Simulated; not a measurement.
# Optical absorption of AgCl by PBE, LDA and PBEsol

AgCl in the cubic space group Fm3̄m; a = 5.545 Å. The same cell was run with PBE, LDA and PBEsol on 10 × 10 × 10 k-points with the bands interpolated in between, for independent particles. The plot shows ε₂.

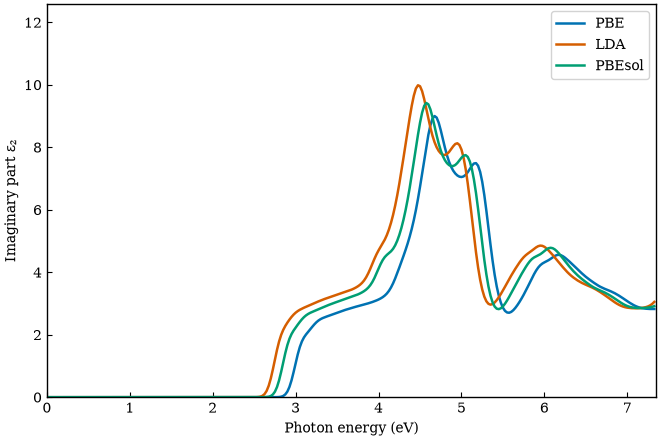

| functional | smallest vertical gap (eV) | ε∞ |
| --- | --- | --- |
| PBE | 3.00 | 5.37 |
| LDA | 2.76 | 5.83 |
| PBEsol | 2.86 | 5.63 |

PBE opens the widest vertical gap, 3.00 eV, 0.24 eV more than LDA, and has the lowest ε∞. Moved up by 0.20 eV, the curve of LDA stays within 10 % of the tallest peak from that of PBE. The attraction between electron and hole is left out; it would move strength to lower energies. Local fields are left out. With PBE the smallest gap of all, 0.91 eV, is indirect; the weak absorption that sets in there needs phonons and is missing here. All of these functionals as a rule give too small a gap.

Unless a measurement is named, the values are calculated.

Run times and hardware (SCF, optical response and bands, AgCl, 2 atoms, k-mesh 7×7×7, cutoff 420 eV, dense mesh 10×10×10), all on 4 threads of Arm Neoverse V2, shared host:

| level | wall time |
| --- | --- |
| PBEsol | 5.9 s |
| LDA | 6.2 s |
| PBE | 6.3 s |
